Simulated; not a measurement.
# Infrared lines of AlN

AlN in the cubic space group Fm3̄m; a = 4.010 Å. Zone-centre modes computed with LDA by linear response (a plane-wave cutoff of 420 eV and 12 × 12 × 12 k-points), at the computed lattice constants. Each line is drawn with a width of 12 cm⁻¹, chosen for the plot; the lines are those of transverse modes, and the longitudinal ones of polar modes lie higher.

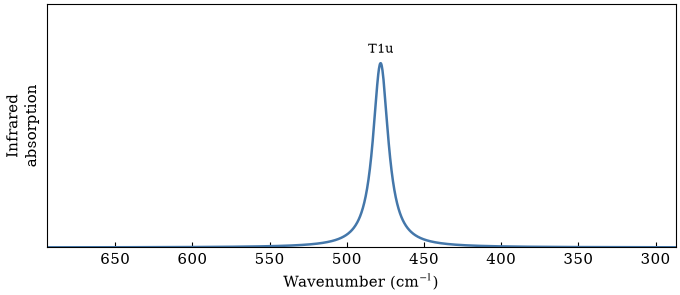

With two atoms in the primitive cell there are 3 optical modes. The two transverse ones lie at 478.1 cm⁻¹; the longitudinal one is lifted by its electric field. The vibrations raise the dielectric constant from 5.04 (electrons alone) to 17.67. By the Lyddane–Sachs–Teller relation the longitudinal partner of the single infrared mode then lies at 896 cm⁻¹.

AlN normally takes another structure (P6₃mc).

Measured cost: 3.1 s on 4 threads of Arm Neoverse V1, shared host (DFPT phonons, LDA, AlN, 2 atoms, k-mesh 12×12×12, cutoff 420 eV).
